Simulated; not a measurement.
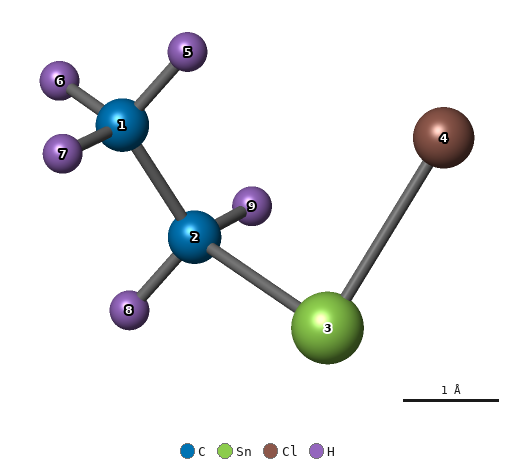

The starting structure (ball-and-stick view, seen at a tilt; atoms are numbered from 1 in the order of the input). Sticks mark near contacts.

C2H5ClSn: molecular dynamics (part 1 of 2)

C2H5ClSn, SMILES C[CH2][Sn][Cl], computed with RKS BLYP/def2-SVP.

The geometry comes from this level: PBE0-D4/def2-TZVP. Figures and captions count atoms from 1; the log counts them from 0 in places.

### Input file
```yaml
crystal:
  periodic: [false, false, false]
  atoms:
    - {symbol: C, position_ang: [-0.345127, 0.918657, 0.042429]}
    - {symbol: C, position_ang: [0.295208, -0.310598, 0.676533]}
    - {symbol: Sn, position_ang: [1.508100, -1.502342, -0.705813]}
    - {symbol: Cl, position_ang: [-0.277865, -1.856667, -2.244325]}
    - {symbol: H, position_ang: [-0.980978, 0.641793, -0.801316]}
    - {symbol: H, position_ang: [-0.966433, 1.464531, 0.759207]}
    - {symbol: H, position_ang: [0.403717, 1.625197, -0.329062]}
    - {symbol: H, position_ang: [0.927957, -0.036299, 1.527245]}
    - {symbol: H, position_ang: [-0.476178, -0.990573, 1.058001]}
basis:
  gaussian: {orbitals: def2-SVP}
hamiltonian: {xc: {name: BLYP}}
md: {timestep: 2 fs, n_steps: 20, ensemble: nvt_nose_hoover, temperature: 300, initial_velocities: maxwell_boltzmann, seed: 66}
```

Hardware: 4 threads of Arm Neoverse V1, 23 GiB of memory available, shared host.

Run as:
```bash
dft run in.yaml --threads 4 --pin off --events-out ev --progress --plain --max-ram 10444MiB
```

### Log
```
Functional definition: BLYP
  name "BLYP"
  cite "Becke, Phys. Rev. A 38, 3098 (1988) doi:10.1103/PhysRevA.38.3098"
  cite "Lee, Yang & Parr, Phys. Rev. B 37, 785 (1988) doi:10.1103/PhysRevB.37.785"
  parameter beta = 0.0042
  parameter a = 0.04918
  parameter b = 0.132
  parameter c = 0.2533
  parameter d = 0.349
  exchange = b88_x(beta = beta)
  correlation = lyp_c(a = a, b = b, c = c, d = d)
1092 factors; their error is unknown
mean field evaluation 1: about -20489.4632 eV, gradient 6.9e1 eV
mean field evaluation 2: about -20395.7056 eV, gradient 1.6e2 eV
mean field evaluation 4: about -20501.7728 eV, gradient 1.3e1 eV
mean field evaluation 8: about -20502.3380 eV, gradient 1.6e-1 eV
mean field evaluation 16: about -20502.2943 eV, gradient 2.3e-3 eV
mean field -20502.29432858 eV, -753.4454196209 hartree, gradient 1.8e-5 eV, S^2 0.000000; 0 other end points of the search recorded, 0 dependent functions left out
the calculation of the forces begins
reference -20502.29463063 eV, -753.4454307213 hartree; 28, 28 occupied and 69, 69 virtual orbitals, 1092 factors
md step     0: t =     0.00 fs  T =   300.0 K  F+E_penalty+E_count = -20502.29432858 eV  E_kin = 0.271446 eV  conserved = -20502.02288258 eV  (29 SCF iters)
these checks for a lower state are left out or cut short: starts, cluster_reference, orbital_swaps, neighbouring_geometries, increment
1092 factors; their error is unknown
mean field -20502.26864953 eV, -753.4444759334 hartree, gradient 2.2e-5 eV, S^2 0.000000; 0 other end points of the search recorded, 0 dependent functions left out
[... from here on the field's lines of each further geometry are left out, up to the last ...]
md step     1: t =     2.00 fs  T =   270.9 K  F+E_penalty+E_count = -20502.26864953 eV  E_kin = 0.245084 eV  conserved = -20502.02356838 eV  (30 SCF iters)
md step     2: t =     4.00 fs  T =   202.3 K  F+E_penalty+E_count = -20502.20458490 eV  E_kin = 0.183077 eV  conserved = -20502.02153030 eV  (31 SCF iters)
md step     3: t =     6.00 fs  T =   140.2 K  F+E_penalty+E_count = -20502.14116671 eV  E_kin = 0.126890 eV  conserved = -20502.01435303 eV  (31 SCF iters)
md step     4: t =     8.00 fs  T =   162.7 K  F+E_penalty+E_count = -20502.16789216 eV  E_kin = 0.147190 eV  conserved = -20502.02088273 eV  (30 SCF iters)
md step     5: t =    10.00 fs  T =   205.5 K  F+E_penalty+E_count = -20502.20669133 eV  E_kin = 0.185947 eV  conserved = -20502.02111230 eV  (31 SCF iters)
md step     6: t =    12.00 fs  T =   249.2 K  F+E_penalty+E_count = -20502.24577023 eV  E_kin = 0.225523 eV  conserved = -20502.02089957 eV  (31 SCF iters)
md step     7: t =    14.00 fs  T =   274.3 K  F+E_penalty+E_count = -20502.27461414 eV  E_kin = 0.248201 eV  conserved = -20502.02742485 eV  (31 SCF iters)
md step     8: t =    16.00 fs  T =   231.8 K  F+E_penalty+E_count = -20502.22698233 eV  E_kin = 0.209763 eV  conserved = -20502.01859933 eV  (31 SCF iters)
md step     9: t =    18.00 fs  T =   212.3 K  F+E_penalty+E_count = -20502.20972750 eV  E_kin = 0.192093 eV  conserved = -20502.01937423 eV  (32 SCF iters)
md step    10: t =    20.00 fs  T =   217.9 K  F+E_penalty+E_count = -20502.21837897 eV  E_kin = 0.197205 eV  conserved = -20502.02330831 eV  (32 SCF iters)
md step    11: t =    22.00 fs  T =   211.1 K  F+E_penalty+E_count = -20502.20576276 eV  E_kin = 0.191021 eV  conserved = -20502.01731406 eV  (32 SCF iters)
md step    12: t =    24.00 fs  T =   231.3 K  F+E_penalty+E_count = -20502.23181614 eV  E_kin = 0.209293 eV  conserved = -20502.02559575 eV  (31 SCF iters)
md step    13: t =    26.00 fs  T =   208.2 K  F+E_penalty+E_count = -20502.20699349 eV  E_kin = 0.188378 eV  conserved = -20502.02222459 eV  (31 SCF iters)
md step    14: t =    28.00 fs  T =   170.8 K  F+E_penalty+E_count = -20502.16737019 eV  E_kin = 0.154500 eV  conserved = -20502.01698780 eV  (31 SCF iters)
md step    15: t =    30.00 fs  T =   179.7 K  F+E_penalty+E_count = -20502.18131608 eV  E_kin = 0.162582 eV  conserved = -20502.02337747 eV  (31 SCF iters)
md step    16: t =    32.00 fs  T =   177.2 K  F+E_penalty+E_count = -20502.17395371 eV  E_kin = 0.160301 eV  conserved = -20502.01888687 eV  (31 SCF iters)
md step    17: t =    34.00 fs  T =   197.0 K  F+E_penalty+E_count = -20502.19357924 eV  E_kin = 0.178218 eV  conserved = -20502.02127337 eV  (31 SCF iters)
md step    18: t =    36.00 fs  T =   206.0 K  F+E_penalty+E_count = -20502.20629300 eV  E_kin = 0.186373 eV  conserved = -20502.02661894 eV  (30 SCF iters)
md step    19: t =    38.00 fs  T =   158.1 K  F+E_penalty+E_count = -20502.15280221 eV  E_kin = 0.143019 eV  conserved = -20502.01723937 eV  (31 SCF iters)
the calculation of the forces begins
reference -20502.14636048 eV, -753.4399818938 hartree; 28, 28 occupied and 69, 69 virtual orbitals, 1092 factors
1092 factors; their error is unknown
mean field evaluation 192: about -20502.1880 eV, gradient 1.9e-1 eV
mean field -20502.14605425 eV, -753.4399706400 hartree, gradient 2.8e-5 eV, S^2 0.000000; 1 other end points of the search recorded, 0 dependent functions left out
the calculation of the forces begins
reference -20502.14636048 eV, -753.4399818938 hartree; 28, 28 occupied and 69, 69 virtual orbitals, 1092 factors
md step    20: t =    40.00 fs  T =   147.0 K  F+E_penalty+E_count = -20502.14605425 eV  E_kin = 0.133001 eV  conserved = -20502.02120067 eV  (30 SCF iters)
```

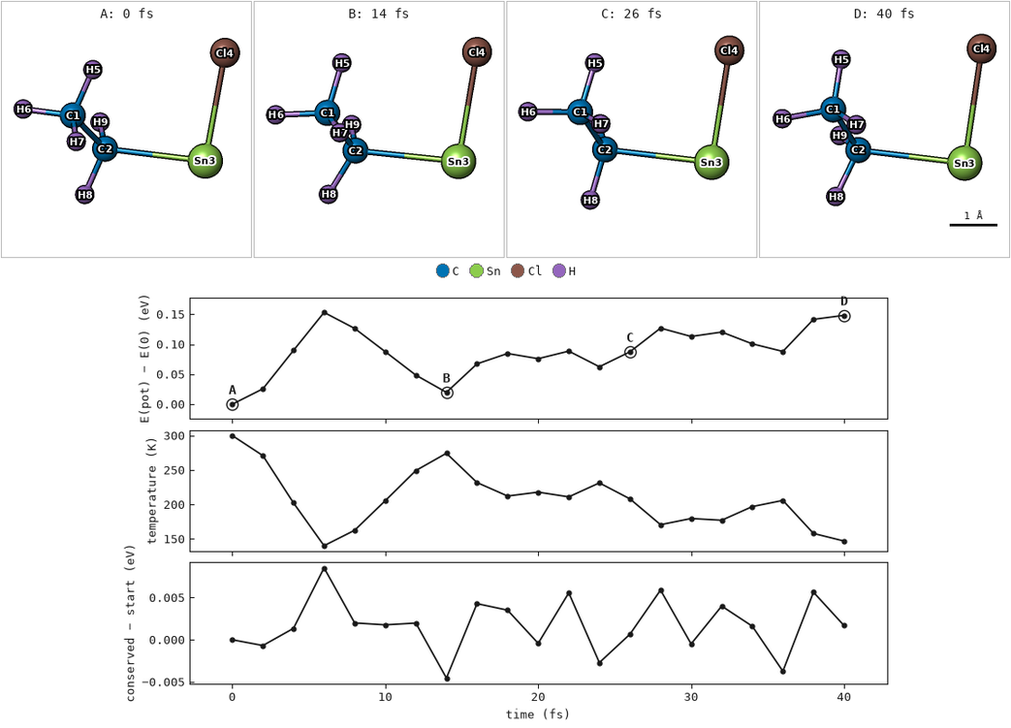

Frames of the molecular dynamics (ball-and-stick, seen at a tilt) above the curves, on which the letters mark them. The trajectory kept here has 21 frames over 40 fs. The temperature starts at 300 K, ranges from 140 to 300 K and averages 191 K over the second half. The potential energy ends 0.148 eV above its first value. The conserved quantity stays within 0.013 eV. After an unweighted best fit of the last frame on the first, the root-mean-square displacement is 0.28 Å.

```
Total energy: -20502.14636048 eV, -753.4399818938 hartree
Atom 0 at    -0.457242     0.850465    -0.032227 Å, force     0.961493     0.886005    -0.023472 eV/Å
Atom 1 at     0.258382    -0.251350     0.770524 Å, force    -0.242371    -0.357196     0.896914 eV/Å
Atom 2 at     1.549027    -1.519440    -0.691566 Å, force    -0.912645     0.100955     0.090263 eV/Å
Atom 3 at    -0.358697    -1.803466    -2.301292 Å, force     0.491181    -0.024400     0.305345 eV/Å
Atom 4 at    -1.356671     0.517498    -0.572985 Å, force    -0.051891    -0.134051    -0.082457 eV/Å
Atom 5 at    -0.714533     1.714021     0.641120 Å, force    -0.117008    -0.278425    -0.299743 eV/Å
Atom 6 at     0.278253     1.280707    -0.794779 Å, force    -0.749201    -0.155111     0.391430 eV/Å
Atom 7 at     0.931747     0.213323     1.527305 Å, force     0.477306     0.118865    -0.354031 eV/Å
Atom 8 at    -0.433103    -0.771707     1.508628 Å, force     0.143136    -0.156642    -0.924249 eV/Å
Dipole moment:     0.453427     0.061394     0.401776 e Å
```

### Trajectory as extended XYZ (Å, eV, eV/Å), 21 frames, from step=0 to step=20
```
9
Properties=species:S:1:pos:R:3:forces:R:3 step=0 time_fs=0.0 energy=-20502.29433 temperature=300.0
C    -0.3451    0.9187    0.0424   -0.0050  -0.0310   0.0743
C     0.2952   -0.3106    0.6765   -0.0987   0.1756   0.0551
Sn    1.5081   -1.5023   -0.7058    1.0474  -0.3572   0.0451
Cl   -0.2779   -1.8567   -2.2443   -0.5976  -0.1462  -0.5607
H    -0.9810    0.6418   -0.8013   -0.3244  -0.1191  -0.4255
H    -0.9664    1.4645    0.7592   -0.3366   0.3208   0.3512
H     0.4037    1.6252   -0.3291    0.3609   0.3863  -0.1949
H     0.9280   -0.0363    1.5272    0.3190   0.1145   0.4414
H    -0.4762   -0.9906    1.0580   -0.3651  -0.3438   0.2140
9
Properties=species:S:1:pos:R:3:forces:R:3 step=1 time_fs=2.0 energy=-20502.26865 temperature=270.9
C    -0.3528    0.9079    0.0371   -0.2562   0.0810  -0.2361
C     0.3062   -0.3143    0.6855   -0.3216   0.6999   0.2228
Sn    1.5086   -1.5029   -0.7058    1.1039  -0.3486   0.0805
Cl   -0.2786   -1.8530   -2.2442   -0.6017  -0.1403  -0.5323
H    -1.0180    0.6543   -0.8129   -0.0244  -0.1393   0.0772
H    -0.9361    1.5000    0.7610   -0.2441   0.0932   0.2122
H     0.3979    1.5889   -0.3591    0.5222   0.5827  -0.3176
H     0.9079    0.0324    1.5560   -0.0074  -0.3326   0.0252
H    -0.5100   -0.9643    1.0207   -0.1707  -0.4960   0.4679
9
Properties=species:S:1:pos:R:3:forces:R:3 step=2 time_fs=4.0 energy=-20502.20458 temperature=202.3
C    -0.3613    0.8975    0.0311   -0.0085   1.0132  -0.5111
C     0.3162   -0.3158    0.6952   -1.0531   0.7189   0.5923
Sn    1.5094   -1.5035   -0.7058    1.1190  -0.3348   0.1160
Cl   -0.2800   -1.8495   -2.2447   -0.5912  -0.1315  -0.4987
H    -1.0559    0.6614   -0.8216    0.2758  -0.1441   0.5011
H    -0.9151    1.5391    0.7710    0.0644  -0.3409  -0.2395
H     0.4120    1.5748   -0.4013   -0.0828   0.1091  -0.0291
H     0.8876    0.0884    1.5857   -0.2505  -0.7170  -0.3720
H    -0.5504   -0.9570    1.0013    0.5270  -0.1730   0.4411
9
Properties=species:S:1:pos:R:3:forces:R:3 step=3 time_fs=6.0 energy=-20502.14117 temperature=140.2
C    -0.3698    0.8903    0.0233    0.5972   1.6063  -0.4888
C     0.3229   -0.3150    0.7068   -1.7391   0.5686   0.4210
Sn    1.5105   -1.5043   -0.7057    1.0881  -0.2993   0.1617
Cl   -0.2821   -1.8462   -2.2457   -0.5696  -0.1197  -0.4599
H    -1.0833    0.6631   -0.8111    0.2456  -0.2292   0.4509
H    -0.8917    1.5651    0.7717    0.1524  -0.5190  -0.4241
H     0.4230    1.5650   -0.4446   -0.5808  -0.2762   0.2379
H     0.8577    0.1170    1.6011   -0.1176  -0.7653  -0.2914
H    -0.5706   -0.9564    0.9989    0.9236   0.0338   0.3927
9
Properties=species:S:1:pos:R:3:forces:R:3 step=4 time_fs=8.0 energy=-20502.16789 temperature=162.7
C    -0.3765    0.8883    0.0141    1.1442   1.3228  -0.1806
C     0.3239   -0.3123    0.7197   -1.9233   0.4427  -0.3275
Sn    1.5121   -1.5051   -0.7056    1.0170  -0.2385   0.2215
Cl   -0.2848   -1.8429   -2.2472   -0.5386  -0.1075  -0.4182
H    -1.1013    0.6559   -0.7833   -0.0902  -0.3677   0.0320
H    -0.8624    1.5712    0.7563   -0.0637  -0.2625  -0.1536
H     0.4118    1.5445   -0.4789   -0.5148  -0.2289   0.1975
H     0.8233    0.1162    1.6054    0.3095  -0.4592   0.2268
H    -0.5555   -0.9545    1.0114    0.6598  -0.1013   0.4021
9
Properties=species:S:1:pos:R:3:forces:R:3 step=5 time_fs=10.0 energy=-20502.20669 temperature=205.5
C    -0.3794    0.8905    0.0042    1.0371   0.2881   0.1380
C     0.3187   -0.3082    0.7316   -1.3986   0.5687  -0.9698
Sn    1.5139   -1.5061   -0.7054    0.9171  -0.1688   0.2825
Cl   -0.2880   -1.8398   -2.2492   -0.4963  -0.0979  -0.3768
H    -1.1228    0.6347   -0.7543   -0.2886  -0.4098  -0.2150
H    -0.8355    1.5673    0.7349   -0.3937   0.2299   0.3286
H     0.3808    1.5153   -0.5055    0.0680   0.1877  -0.1699
H     0.8008    0.0979    1.6184    0.6355  -0.1242   0.5458
H    -0.5151   -0.9564    1.0394   -0.0805  -0.4736   0.4365
```

The run behind this (9 atoms in its input) needed 22 s of wall time on 4 threads of Arm Neoverse V1. The machine was shared with other jobs. The program was a development build.
